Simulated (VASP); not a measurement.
**How PAW data sets and SCF solver change a VASP run on GaP**

A convergence test on GaP: the PAW data sets and SCF solver. The series runs use r2SCAN. The PAW data sets tried: minimal 64: Ga P; recommended 64: Ga_d P; recommended 54: Ga_d P; gw 64: Ga_d_GW P_GW; hard 64: Ga_h P_h. The SCF solver tried: ALGO = Normal; ALGO = Fast; ALGO = VeryFast; ALGO = All; ALGO = Damped; AMIX = 0.1, BMIX = 0.01; AMIX = 0.8; IMIX = 1, AMIX = 0.2. The start is a cell from a database of measured crystal structures.

Method: r2SCAN; plane waves and PAW (Ga, P), in the first sound run; inputs show where later runs differ, in VASP 6.6.1.

## (1) Starting point

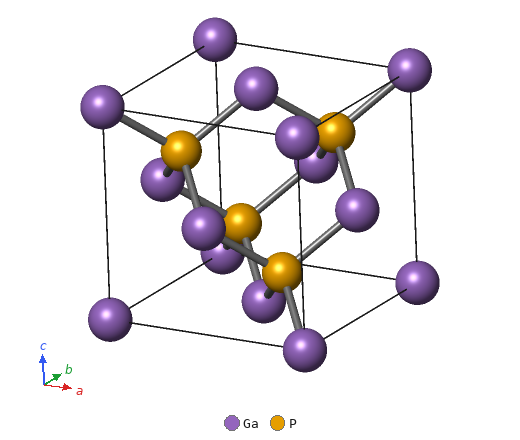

The cell as given, slightly off an axis (gallium purple, phosphorus orange). This picture shows the conventional cell, with its axes. Bonds to atoms that aren't drawn are left out. Some periodic images of atoms are drawn too.

## (2) PAW data sets: minimal 64: Ga P

Data sets differ in which electrons are valence and how hard the partial waves are. r2SCAN adds the kinetic-energy density, costs more than a GGA and is run with LASPH.

Contents of INCAR:

```
SYSTEM = GaP
PREC = Accurate
ENCUT = 400
EDIFF = 1E-06
NELM = 100
ISMEAR = -1
SIGMA = 0.05
LREAL = .FALSE.
ALGO = Normal
METAGGA = R2SCAN
LASPH = .TRUE.
NBANDS = 10
LORBIT = 11
LWAVE = .FALSE.
LCHARG = .FALSE.
KPAR = 2
ISIF = 2
```

Contents of POSCAR:

```
GaP
1.0
    0.0000000000      2.7252500000      2.7252500000
    2.7252500000      0.0000000000      2.7252500000
    2.7252500000      2.7252500000      0.0000000000
Ga P
1 1
Direct
    0.0000000000      0.0000000000      0.0000000000
    0.2500000000      0.2500000000      0.2500000000
```

Contents of KPOINTS:

```
Automatic mesh
0
Gamma
7 7 7
0 0 0
```

The projector-augmented-wave data sets are Ga and P (PBE family, release 64).

The run is started by

```sh
$ mpirun -np 2 vasp_std
```

Output:

```text
[banner, memory and clock lines left out]
running    2 mpi-ranks, on    1 nodes
 distrk:  each k-point on    1 cores,    2 groups
 distr:  one band on    1 cores,    1 groups

 POSCAR found type information on POSCAR GaP
 POSCAR found :  2 types and       2 ions
|                                                                             |
|               ----> ADVICE to this user running VASP <----                  |
|                                                                             |
|     You enforced a specific xc type in the INCAR file but a different       |
|     [... a line on the potential file left out ...]
|     I HOPE YOU KNOW WHAT YOU ARE DOING!                                     |
|                                                                             |

 LDA part: xc-table for (None), standard interpolation
 POSCAR, INCAR and KPOINTS ok, starting setup
 FFT: planning ... GRIDC
 FFT: planning ... GRID_SOFT
 FFT: planning ... GRID
 WAVECAR not read
 entering main loop
       N       E                     dE             d eps       ncg     rms          rms(c)
DAV:   1    -0.173188062061E+01   -0.17319E+01   -0.33513E+03   400   0.585E+02
DAV:   2    -0.219214623714E+02   -0.20190E+02   -0.19566E+02   534   0.922E+01
DAV:   3    -0.225570799387E+02   -0.63562E+00   -0.63504E+00   496   0.164E+01
DAV:   4    -0.225601615951E+02   -0.30817E-02   -0.30812E-02   512   0.132E+00
DAV:   5    -0.225601866368E+02   -0.25042E-04   -0.25041E-04   500   0.108E-01    0.545E+00
DAV:   6    -0.214444588416E+02    0.11157E+01   -0.41901E-01   420   0.361E+00    0.382E+00
DAV:   7    -0.214384015877E+02    0.60573E-02   -0.22605E-01   448   0.231E+00    0.120E+00
DAV:   8    -0.214377641657E+02    0.63742E-03   -0.21437E-02   464   0.706E-01    0.233E-01
DAV:   9    -0.214378554971E+02   -0.91331E-04   -0.10333E-03   462   0.228E-01    0.939E-02
DAV:  10    -0.214378455864E+02    0.99107E-05   -0.72148E-05   460   0.474E-02    0.451E-02
DAV:  11    -0.214378735423E+02   -0.27956E-04   -0.34534E-05   438   0.491E-02    0.662E-03
DAV:  12    -0.214378739305E+02   -0.38825E-06   -0.62923E-07   448   0.516E-03
   1 F= -.21437874E+02 E0= -.21437874E+02  d E =-.321513E-09
```

It took 35 s on 2 MPI ranks of AMD EPYC 7R43, shared host; peak memory 0.23 GiB; 68 s of CPU time.

Lines that name or quote the potential files are left out of all logs, and their timing lines are given in words.

Parts of OUTCAR (step 2):

```text
ion  position               nearest neighbor table
   1  0.000  0.000  0.000-   2 2.36   2 2.36   2 2.36   2 2.36
   2  0.250  0.250  0.250-   1 2.36   1 2.36   1 2.36   1 2.36

  LATTYP: Found a face centered cubic cell.
 ALAT       =     5.4505000000

 Subroutine GETGRP returns: Found 24 space group operations
 (whereof 24 operations were pure point group operations)

The static configuration has the point symmetry T_d .

 Found     20 irreducible k-points:

   k-points           NKPTS =     20   k-points in BZ     NKDIM =     20   number of bands    NBANDS=     10

   dimension x,y,z NGX =    28 NGY =   28 NGZ =   28
   dimension x,y,z NGXF=    56 NGYF=   56 NGZF=   56

   ENCUT  =  400.0 eV  29.40 Ry    5.42 a.u.   6.29  6.29  6.29*2*pi/ulx,y,z

   NELECT =       8.0000    total number of electrons

 k-points in reciprocal lattice and weights: Automatic mesh
   0.00000000  0.00000000  0.00000000       0.003
   0.14285714  0.00000000  0.00000000       0.023
   0.28571429  0.00000000  0.00000000       0.023
   0.42857143  0.00000000  0.00000000       0.023
   0.14285714  0.14285714  0.00000000       0.017
   0.28571429  0.14285714  0.00000000       0.070
   0.42857143  0.14285714  0.00000000       0.070
  -0.42857143  0.14285714  0.00000000       0.070
  -0.28571429  0.14285714  0.00000000       0.070
[...]
-0.42857143  0.42857143  0.14285714       0.070
  -0.28571429  0.42857143  0.14285714       0.070

 average (electrostatic) potential at core
       1 -17.1327       2 -87.7283

 E-fermi :   4.0479

 k-point     1 :       0.0000    0.0000    0.0000
  band No.  band energies     occupation
      1      -9.8617      2.00000
      2       3.1210      2.00000
      3       3.1210      2.00000
      4       3.1210      2.00000
      5       5.5508      0.00000
      6       7.3694      0.00000
      7       7.3694      0.00000
      8       7.3694      0.00000
      9      12.6160      0.00000
    ...

 k-point     2 :       0.1429    0.0000    0.0000
  band No.  band energies     occupation
      1      -9.6067      2.00000
      2       1.1654      2.00000
      3       2.8245      2.00000
      4       2.8246      2.00000
      5       6.0663      0.00000
      6       7.8248      0.00000
      7       7.8248      0.00000
      8       8.2880      0.00000
      9      12.6911      0.00000
    ...

 k-point     3 :       0.2857    0.0000    0.0000
  band No.  band energies     occupation
      1      -8.8937      2.00000
      2      -1.4634      2.00000
      3       2.3200      2.00000
      4       2.3200      2.00000
      5       5.6045      0.00000
      6       8.3232      0.00000
      7       8.3232      0.00000
      8      10.6543      0.00000
      9      12.8420      0.00000
    ...

  Total        0.2100741      0.2100741      0.2100741     -0.0000000      0.0000000     -0.0000000
  in kB        8.3144582      8.3144582      8.3144582     -0.0000000      0.0000000     -0.0000000
  external PRESSURE =       8.3144582 kB  Pullay stress =       0.0000000 kB

  energy-cutoff  :      400.00
  volume of cell :       40.48
      direct lattice vectors                 reciprocal lattice vectors
     0.000000000  2.725250000  2.725250000    -0.183469406  0.183469406  0.183469406
     2.725250000  0.000000000  2.725250000     0.183469406 -0.183469406  0.183469406
     2.725250000  2.725250000  0.000000000     0.183469406  0.183469406 -0.183469406

 POSITION                                       TOTAL-FORCE (eV/Angst)
 -----------------------------------------------------------------------------------
      0.00000      0.00000      0.00000        -0.000000     -0.000000     -0.000000
      1.36262      1.36262      1.36262         0.000000      0.000000      0.000000
 -----------------------------------------------------------------------------------
    total drift:                                0.000000      0.000000      0.000000

  FREE ENERGIE OF THE ION-ELECTRON SYSTEM (eV)
  ---------------------------------------------------
  free  energy   TOTEN  =       -21.4378739305 eV

  energy  without entropy=      -21.4378739302  energy(sigma->0) =      -21.43787393

 total charge
# of ion       s       p       d       tot
------------------------------------------
    1        1.068   1.312   0.182   2.562
    2        1.010   1.545   0.000   2.555
--------------------------------------------------
tot          2.078   2.857   0.182   5.117

[... 3 further parts left out ...]
```

The gap is read on the k-mesh alone, so it is an upper bound where the band edges lie off the mesh. Spin-orbit coupling is off here; it would split degenerate levels. The PAW data sets were made with PBE, which is usual practice but a small mismatch for other functionals. The data set Ga keeps the semicore shell frozen, which is cheaper and a little less accurate.

This step gave:

```yaml
scf_cycles: 12
electrons: 8
bands: 10
irreducible_k_points: 20
symmetry_operations: 24
free_energy_toten: -21.44 eV
fermi_energy: 4.048 eV
pressure: 0.8314 GPa
metallic: no
valence_top_at_k: 0, 0, 0
conduction_bottom_at_k: 0.4286, 0.4286, 0
least_direct_gap_at_k: 0, 0, 0
gap_on_the_k_mesh: 1.886 eV
least_direct_gap_on_the_k_mesh: 2.430 eV
```

The series starts at -10.7189 eV an atom and 0.83 GPa, after 12 cycles in 35 s.

## (3) PAW data sets: recommended 64: Ga d P

This step: r2SCAN; plane waves and PAW (Ga_d, P) (VASP 6.6.1).

Edit INCAR of step 2 so:

```diff
@@ -11,3 +11,3 @@
 LASPH = .TRUE.
-NBANDS = 10
+NBANDS = 15
 LORBIT = 11
```

POSCAR is that of step 2.

KPOINTS is that of step 2.

Potentials, in the order of the species: Ga_d and P (PBE family, release 64).

The run is started by

```sh
$ mpirun -np 2 vasp_std
```

Output:

```text
[banner, memory and clock lines left out]
running    2 mpi-ranks, on    1 nodes
[...]
[... a notice as in an earlier step ...]

 LDA part: xc-table for (None), standard interpolation
 POSCAR, INCAR and KPOINTS ok, starting setup
[...]
entering main loop
       N       E                     dE             d eps       ncg     rms          rms(c)
DAV:   1     0.615265260156E+02    0.61527E+02   -0.81120E+03   616   0.150E+03
DAV:   2    -0.176469879091E+02   -0.79174E+02   -0.75297E+02   656   0.297E+02
DAV:   3    -0.236326400629E+02   -0.59857E+01   -0.59618E+01   761   0.663E+01
DAV:   4    -0.237352242531E+02   -0.10258E+00   -0.10256E+00   695   0.939E+00
[...]
DAV:  11    -0.214576399046E+02    0.16001E-05   -0.19679E-05   698   0.402E-02    0.600E-03
DAV:  12    -0.214576378917E+02    0.20129E-05   -0.17490E-06   668   0.113E-02    0.270E-03
DAV:  13    -0.214576386211E+02   -0.72943E-06   -0.30314E-07   398   0.848E-03
   1 F= -.21457639E+02 E0= -.21457639E+02  d E =-.457023E-09
```

The job ended after 53 s (2 MPI ranks; peak memory 0.22 GiB).

Parts of OUTCAR (step 3):

```text
  Total       -0.0634445     -0.0634445     -0.0634445     -0.0000000      0.0000000     -0.0000000
  in kB       -2.5110510     -2.5110510     -2.5110510     -0.0000000      0.0000000     -0.0000000
  external PRESSURE =      -2.5110510 kB  Pullay stress =       0.0000000 kB

 POSITION                                       TOTAL-FORCE (eV/Angst)
 -----------------------------------------------------------------------------------
      0.00000      0.00000      0.00000        -0.000000      0.000000      0.000000
      1.36262      1.36262      1.36262         0.000000     -0.000000     -0.000000
 -----------------------------------------------------------------------------------
    total drift:                               -0.000003     -0.000003     -0.000003

  FREE ENERGIE OF THE ION-ELECTRON SYSTEM (eV)
  ---------------------------------------------------
  free  energy   TOTEN  =       -21.4576386211 eV

  energy  without entropy=      -21.4576386207  energy(sigma->0) =      -21.45763862

[... 1 part as in an earlier step ...]

[... 2 further parts left out ...]
[key lines of the parts left out:]
E-fermi :   5.3720
```

With 18 valence electrons the pressure is -0.25 GPa, -1.08 GPa from the first of the series, after 13 cycles in 53 s.

## (4) PAW data sets: recommended 54: Ga d P

INCAR is that of step 3.

POSCAR is that of step 3.

KPOINTS is that of step 3.

PAW data sets: Ga_d and P (PBE family, release 54).

The run is started by

```sh
$ mpirun -np 2 vasp_std
```

Output:

```text
[... set-up lines as in an earlier step ...]
 entering main loop
       N       E                     dE             d eps       ncg     rms          rms(c)
[... 13 cycles as in an earlier step ...]
   1 F= -.21457639E+02 E0= -.21457639E+02  d E =-.457023E-09
```

Elapsed: 49 s, on 2 MPI ranks; peak memory 0.23 GiB.

From OUTCAR (step 4):

```text
[... 6 parts as in an earlier step ...]

[... 1 further part left out ...]
[key lines of the parts left out:]
E-fermi :   5.3720
```

With 18 valence electrons the pressure is -0.25 GPa, -1.08 GPa from the first of the series, after 13 cycles in 49 s.

## (5) PAW data sets: GW 64: Ga d GW P GW

This step: r2SCAN; plane waves and PAW (Ga_d_GW, P_GW) (VASP 6.6.1).

Edit INCAR of step 4 so:

```diff
@@ -2,3 +2,3 @@
 PREC = Accurate
-ENCUT = 400
+ENCUT = 530
 EDIFF = 1E-06
```

POSCAR is that of step 4.

KPOINTS is that of step 4.

PAW data sets: Ga_d_GW and P_GW (PBE family, release 64).

The run is started by

```sh
$ mpirun -np 2 vasp_std
```

Output:

```text
[... set-up lines as in an earlier step ...]
 entering main loop
       N       E                     dE             d eps       ncg     rms          rms(c)
DAV:   1     0.116508275944E+03    0.11651E+03   -0.10694E+04   640   0.162E+03
DAV:   2    -0.119676836611E+02   -0.12848E+03   -0.12434E+03   656   0.375E+02
DAV:   3    -0.236149944206E+02   -0.11647E+02   -0.11565E+02   860   0.136E+02
DAV:   4    -0.240675216489E+02   -0.45253E+00   -0.45241E+00   857   0.292E+01
[...]
DAV:  11    -0.214738882556E+02   -0.24461E-04   -0.87174E-05   991   0.134E-01    0.138E-02
DAV:  12    -0.214738708332E+02    0.17422E-04   -0.72321E-05   838   0.236E-01    0.229E-03
DAV:  13    -0.214738714875E+02   -0.65434E-06   -0.88638E-07   483   0.209E-02
   1 F= -.21473871E+02 E0= -.21473871E+02  d E =-.468200E-09
```

Wall time 74 s (2 MPI ranks); peak memory 0.27 GiB; 2.4 min of CPU time.

Parts of OUTCAR (step 5):

```text
  Total        0.0462659      0.0462659      0.0462659      0.0000000      0.0000000      0.0000000
  in kB        1.8311442      1.8311442      1.8311442      0.0000000      0.0000000      0.0000000
  external PRESSURE =       1.8311442 kB  Pullay stress =       0.0000000 kB

 POSITION                                       TOTAL-FORCE (eV/Angst)
 -----------------------------------------------------------------------------------
      0.00000      0.00000      0.00000        -0.000000     -0.000000     -0.000000
      1.36262      1.36262      1.36262         0.000000      0.000000      0.000000
 -----------------------------------------------------------------------------------
    total drift:                                0.000110      0.000110      0.000110

  FREE ENERGIE OF THE ION-ELECTRON SYSTEM (eV)
  ---------------------------------------------------
  free  energy   TOTEN  =       -21.4738714875 eV

  energy  without entropy=      -21.4738714870  energy(sigma->0) =      -21.47387149

[... 1 part as in an earlier step ...]

[... 2 further parts left out ...]
[key lines of the parts left out:]
E-fermi :   5.0759
```

With 18 valence electrons the pressure is 0.18 GPa, -0.65 GPa from the first of the series, after 13 cycles in 74 s.

## (6) PAW data sets: hard 64: Ga h P h

This step: r2SCAN; plane waves and PAW (Ga_h, P_h) (VASP 6.6.1).

INCAR is that of step 5.

POSCAR is that of step 5.

KPOINTS is that of step 5.

The projector-augmented-wave data sets are Ga_h and P_h (PBE family, release 64).

The run is started by

```sh
$ mpirun -np 2 vasp_std
```

Output:

```text
[... set-up lines as in an earlier step ...]
 entering main loop
       N       E                     dE             d eps       ncg     rms          rms(c)
DAV:   1     0.982730929732E+02    0.98273E+02   -0.92719E+03   600   0.144E+03
DAV:   2    -0.183595422192E+02   -0.11663E+03   -0.11246E+03   628   0.333E+02
DAV:   3    -0.245847025819E+02   -0.62252E+01   -0.61967E+01   838   0.822E+01
DAV:   4    -0.247232369319E+02   -0.13853E+00   -0.13849E+00   769   0.131E+01
[...]
DAV:  14    -0.214667142718E+02   -0.58647E-05   -0.37502E-06   747   0.505E-02    0.120E-02
DAV:  15    -0.214667111129E+02    0.31588E-05   -0.11221E-07   489   0.675E-03    0.212E-03
DAV:  16    -0.214667112292E+02   -0.11623E-06   -0.22515E-08   391   0.330E-03
   1 F= -.21466711E+02 E0= -.21466711E+02  d E =-.493036E-09
```

Run time: 75 s. Hardware: 2 MPI ranks; peak memory 0.25 GiB; 2.5 min of CPU time.

From OUTCAR (step 6):

```text
  Total       -0.1235818     -0.1235818     -0.1235818      0.0000000      0.0000000      0.0000000
  in kB       -4.8912089     -4.8912089     -4.8912089      0.0000000      0.0000000      0.0000000
  external PRESSURE =      -4.8912089 kB  Pullay stress =       0.0000000 kB

 POSITION                                       TOTAL-FORCE (eV/Angst)
 -----------------------------------------------------------------------------------
      0.00000      0.00000      0.00000         0.000000      0.000000      0.000000
      1.36262      1.36262      1.36262        -0.000000     -0.000000     -0.000000
 -----------------------------------------------------------------------------------
    total drift:                                0.000043      0.000043      0.000042

  FREE ENERGIE OF THE ION-ELECTRON SYSTEM (eV)
  ---------------------------------------------------
  free  energy   TOTEN  =       -21.4667112292 eV

  energy  without entropy=      -21.4667112287  energy(sigma->0) =      -21.46671123

[... 2 parts as in an earlier step ...]

[... 1 further part left out ...]
[key lines of the parts left out:]
E-fermi :   6.3281
```

With 18 valence electrons the pressure is -0.49 GPa, -1.32 GPa from the first of the series, after 16 cycles in 75 s.

## (7) The PAW data sets series as a table

This step: convergence of r2SCAN results with the datasets; plane waves and PAW (VASP 6.6.1).

No new run; the numbers come from the runs before.

Results of the series, by row:

```tsv
setting	status	pressure (GPa)	gap (eV)	SCF cycles	wall time (s)
minimal 64: Ga P, 400 eV	converged	0.8314	1.886	12	35
recommended 64: Ga_d P, 400 eV	converged	-0.2511	1.85	13	53
recommended 54: Ga_d P, 400 eV	converged	-0.2511	1.85	13	49
gw 64: Ga_d_GW P_GW, 530 eV	converged	0.1831	1.847	13	74
hard 64: Ga_h P_h, 530 eV	converged	-0.4891	1.843	16	75
```

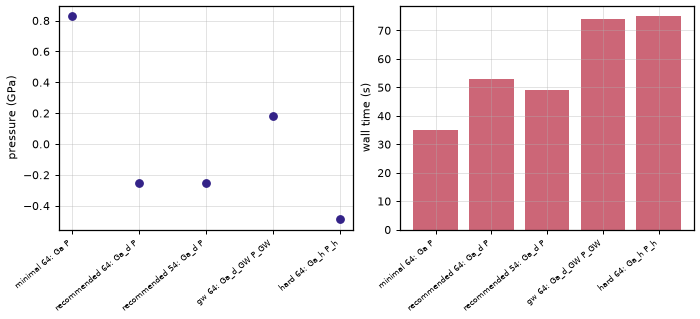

The pressure and the wall time by setting.

## (8) SCF solver: ALGO = Normal

This step: r2SCAN; plane waves and PAW (Ga_d, P) (VASP 6.6.1).

All solvers should reach one answer; they differ in cycles and robustness.

Edit INCAR of step 6 so:

```diff
@@ -2,3 +2,3 @@
 PREC = Accurate
-ENCUT = 530
+ENCUT = 400
 EDIFF = 1E-06
```

POSCAR is that of step 6.

KPOINTS is that of step 6.

PAW data sets: Ga_d and P (PBE family, release 64).

The run is started by

```sh
$ mpirun -np 2 vasp_std
```

Output:

```text
[... set-up lines as in an earlier step ...]
 entering main loop
       N       E                     dE             d eps       ncg     rms          rms(c)
[... 13 cycles as in an earlier step ...]
   1 F= -.21457639E+02 E0= -.21457639E+02  d E =-.457023E-09
```

It took 33 s on 2 MPI ranks; peak memory 0.24 GiB.

Parts of OUTCAR (step 8):

```text
   NELECT =      18.0000    total number of electrons

 E-fermi :   5.3720

 k-point     1 :       0.0000    0.0000    0.0000
  band No.  band energies     occupation
    ...
      5     -10.4123      2.00000
      6      -8.5583      2.00000
      7       4.4633      2.00000
      8       4.4633      2.00000
      9       4.4633      2.00000
     10       6.8072      0.00000
     11       8.6532      0.00000
     12       8.6534      0.00000
     13       8.6534      0.00000
     14      13.9239      0.00000
    ...

[... 12 parts as in an earlier step ...]

[... 9 further parts left out ...]
```

Numbers from this step:

```
SCF cycles                     : 13
free energy (TOTEN)            : -21.46 eV
Fermi energy                   : 5.372 eV
pressure                       : -0.2511 GPa
gap on the k-mesh              : 1.850 eV
least direct gap on the k-mesh : 2.344 eV
```

The series starts at -10.7288 eV an atom and -0.25 GPa, after 13 cycles in 33 s.

(Continued in part 2 of 2.)

[Lines on the potential files, build, host, timing and source positions are cut from VASP's logs without a mark.]

[Logs are printed without paths, hosts, clocks, repeated set-up lines and the standing remarks that a program may print on its own settings, such as how far it seeks lower states.]

[Hosts, paths, dates, database ids (printed as entryN), source tags and the programs' standing remarks are cut or masked in the printed files.]

[A measured line is paired with the nearest computed mode of its activity, which favours agreement.]

[In band tables of VASP the shares of atoms and orbitals are scaled to a sum of 1 inside the atoms' spheres.]
